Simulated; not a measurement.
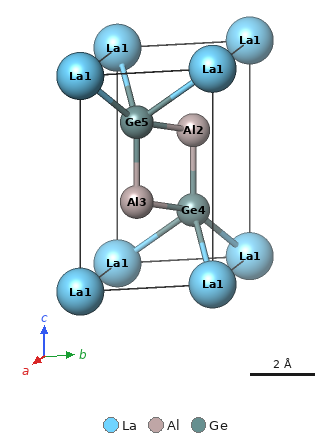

The structure (ball-and-stick view of the cell of the calculation, seen slightly off an axis; atoms are numbered from 1 in the order of the input). An atom can appear more than once, as a periodic image.

# Run report: LaAl2Ge2, single-point calculation

The run: single-point calculation of LaAl2Ge2 (P-3m1, 5 atoms in the cell). Method and program: DFT, PBE, plane waves, PAW, no spin polarisation.

The structure derives from an entry of the Crystallography Open Database. Some settings of this run were made unusual or wrong on purpose. Figures and captions count atoms from 1; the log counts them from 0 in places.

## Input
```yaml
crystal:
  lattice:
    - [4.309111083094, 5.491623330378e-33, -1.548263548302e-18]
    - [-2.154555541547, 3.731799665688, 7.741317741512e-19]
    - [-2.526873058794e-18, -4.481354307474e-33, 6.973634601859]
  atoms:
    - { symbol: La, position: [3.481236135355e-36, 1.293851753706e-35, 0.0] }
    - { symbol: Al, position: [0.3333333333333, 0.6666666666667, 0.6388730621926] }
    - { symbol: Al, position: [0.6666666666667, 0.3333333333333, 0.3611269378074] }
    - { symbol: Ge, position: [0.3333333333333, 0.6666666666667, 0.2690225715756] }
    - { symbol: Ge, position: [0.6666666666667, 0.3333333333333, 0.7309774284244] }
basis:
  ecutwfc: 420
  ecutrho_ratio: 4
kpoints:
  mp_grid: { grid: [6, 6, 4] }
hamiltonian:
  xc: pbe
scf:
  occupations: { method: gaussian, width: 1.0 }
  max_iter: 75
output:
  forces: true
  stress: true
```

Run as:
```bash
dft run input.yaml --threads 8 --pin off --max-ram 12288MiB --backend cpu --events-out ev --progress --plain --runs-dir out
```

## What the program printed
```
band count auto-derived: 31 (N_el = 45.0; filled up to band 23; 28 by the electrons, moments and atoms)
Engine: dft, aarch64-unknown-linux-gnu
Pseudopotentials: kind: paw
Pseudopotential: La, paw, valence charge 11, recommended cutoff 420 eV (normal), La.paw
Pseudopotential: Al, paw, valence charge 3, recommended cutoff 420 eV (normal), Al.paw
Pseudopotential: Ge, paw, valence charge 14, recommended cutoff 420 eV (normal), Ge.paw
Functional definition: PBE
  parameter kappa = 0.804
  parameter beta = 0.06672455060314922
  exchange = pbe_x(kappa = kappa, mu = beta*pi^2/3)
  correlation = pbe_c(beta = beta)
Crystal: 5 atoms, lattice volume = 112.141 Å³
Basis set: ecut = 420 eV, 2189 PW (Γ), exchange–correlation on 60×60×96 points (8 copies of the dense FFT grid, shifted against one another)
Bands: 31, of which v1, the nominal top of the filled ones, is band 23 counted from 1 (22 counted from 0)
Symmetry: 12 space group operations
Space group: P-3m1 (ITA 164), of the structure as read, at distance tolerance 4.8e-5 Å
k-points: 24 of 144
Non-local potential: La, projectors of the file, l = 0: 3, l = 1: 2, l = 2: 2, l = 3: 3
Non-local potential: Al, projectors of the file, l = 0: 2, l = 1: 2, l = 2: 1
Non-local potential: Ge, projectors of the file, l = 0: 2, l = 1: 2, l = 2: 3, l = 3: 1
PAW form: soft (Blöchl's): semilocal exchange-correlation on the pseudo side does not see the compensation charge
PAW one-centre angular grid: La, 590 points (default); XC on 64 Gauss nodes
PAW one-centre angular grid: Al, 110 points (default); XC on 64 Gauss nodes
PAW one-centre angular grid: Ge, 590 points (default); XC on 64 Gauss nodes
Initial density: superposition of atomic densities (neutral atoms: chi_scale 0, normalization atom), corrected by the library's trained network
Initial wavefunctions: pseudopotential atomic-orbital guess
Functional: x = pbe(κ = 0.804, μ = 0.2195149727645171), c = pbe(β = 0.06672455060314922)
SCF iter   1: F=—  HF=-15917.914427 eV  |F-HF|=—  |Δ(HF+E_count)|=         —  Δρ=6.68e-3  dr2=1.38e-1  ethr=1.77e-3  ⟨swp⟩=5.2  Hψ=6427  notcnv=0
automatic band count: the SCF goes on with 39 bands, as 31 were too few: the levels above may hold too much charge
preconditioner: auto → Kerker (q_TF=auto, 2.343 Å⁻¹)  [metal: Δε(μ)=0.143 eV  Ē_g=10.511 eV  σ=1.000 eV  W_gap=0.08  n_scr=22 (ndim 8)  ℏωp=16.8 eV  f_vac=0.001  D(μ)=2.05/eV (n_scr^D=10)]
SCF iter   2: F=—  HF=-15917.900464 eV  |F-HF|=—  |Δ(HF+E_count)|=   1.40e-2  Δρ=3.85e-3  dr2=4.72e-2  ethr=3.07e-4  ⟨swp⟩=1.0  Hψ=1128  notcnv=0
SCF iter   3: F=—  HF=-15917.893215 eV  |F-HF|=—  |Δ(HF+E_count)|=   7.25e-3  Δρ=7.54e-4  dr2=1.20e-3  ethr=1.05e-4  ⟨swp⟩=1.0  Hψ=937  notcnv=0
SCF iter   4: F=—  HF=-15917.892850 eV  |F-HF|=—  |Δ(HF+E_count)|=   3.66e-4  Δρ=2.75e-4  dr2=1.91e-4  ethr=2.67e-6  ⟨swp⟩=2.8  Hψ=1713  notcnv=0
SCF iter   5: F=—  HF=-15917.892824 eV  |F-HF|=—  |Δ(HF+E_count)|=   2.58e-5  Δρ=9.76e-5  dr2=1.88e-5  ethr=4.25e-7  ⟨swp⟩=2.2  Hψ=1629  notcnv=0
SCF iter   6: F=—  HF=-15917.892843 eV  |F-HF|=—  |Δ(HF+E_count)|=   1.95e-5  Δρ=2.88e-5  dr2=2.84e-6  ethr=4.17e-8  ⟨swp⟩=2.2  Hψ=1370  notcnv=0
SCF iter   7: F=—  HF=-15917.892843 eV  |F-HF|=—  |Δ(HF+E_count)|=   3.51e-8  Δρ=9.81e-6  dr2=2.00e-7  ethr=6.30e-9  ⟨swp⟩=2.2  Hψ=1247  notcnv=0
SCF iter   8: F=-15917.892843 eV  HF=-15917.892843 eV  |F-HF|=4.35e-9  |Δ(HF+E_count)|=   6.26e-8  Δρ=2.68e-6  dr2=1.53e-8  ethr=2.49e-10  ⟨swp⟩=4.0  Hψ=2677  notcnv=0
SCF 1 converged in 8 iterations: F = -15917.892843 eV  dr2 = 1.53e-8
  greatest PAW one-centre occupation: 0.998 electrons in one spin orbital (limit 2), on the Ge atom at site 4 (counted from 0), in its partial waves of l = 2
SCF converged after 8 iterations
Free energy (F): -15917.892843 eV
Harris-Foulkes:  -15917.892843 eV  (|F-HF|=4.35e-9)
Internal energy: -15916.958406 eV  (E = F + TS)
E sigma→0 (E₀):  -15917.425625 eV
Entropy (-TS):   -0.934437 eV (-186.887 meV/atom)
Fermi energy:    9.492135 eV
--- Per-component energies (eV) ---
  E_band       = -294.784585
  E_kinetic    = 461.459278
  E_local      = -5589.997413  (includes V_loc(G=0)·N_el)
  E_nonlocal   = 954.384043
  E_hartree    = 2456.180329
  E_xc         = -370.415368
  E_vxc        = -335.465797  (∫ρ·V_xc dr)
  E_paw        = -10391.538149  (= ΣΔE_a)
  E_vpaw       = -697.524909  (= ΣTr[D̂ρ^β])
  E_aug_tail   = 0.000649  (compensation charges beyond the density's cutoff)
  E_ewald      = -3437.031774
  E_smearing   = -0.934437  (= −TS)
  E_closure    = 0.000000  (closes the sum)
  Σ components = -15917.892843   (vs F -15917.892843, Δ=0.00e0)
--- Forces (eV/Å), atoms counted from 1 ---
  atom   1  La     0.00000000     0.00000000     0.00000000
  atom   2  Al     0.00000000    -0.00000000     0.03414461
  atom   3  Al    -0.00000000     0.00000000    -0.03414461
  atom   4  Ge     0.00000000    -0.00000000    -0.01350232
  atom   5  Ge    -0.00000000     0.00000000     0.01350232
  max |Σ_I F_I| component: 1.04e-17 eV/Å
--- Stress (GPa, compression-positive) ---
        1.515496       0.000000      -0.000000
        0.000000       1.515496      -0.000000
       -0.000000      -0.000000       2.283838
  P = ⅓ Tr σ = 1.7716 GPa (17.716 kbar)
```

## What the run reported

| quantity | value |
| --- | --- |
| outcome | converged |
| space group (tolerance 0.01 Å) | P-3m1 (164) |
| electrons treated | 45 |
| free energy | −15917.8928 eV |
| Fermi energy | 9.492 eV |
| pressure | 1.77 GPa |
| largest force (length of the vector) | 0.034 eV/Å |
| hardware | 8 threads of Arm Neoverse V1, 24 GiB of memory available, shared host |
| wall time | 1.2 s (CPU time 7.7 s) |
| peak memory | 0.57 GiB |

A setting was made wrong on purpose: a smearing of electronvolts (`scf.occupations`). So wide a smearing fills empty bands and washes out gaps and moments. The program still converged, but the numbers can't be taken as results for the intended system.
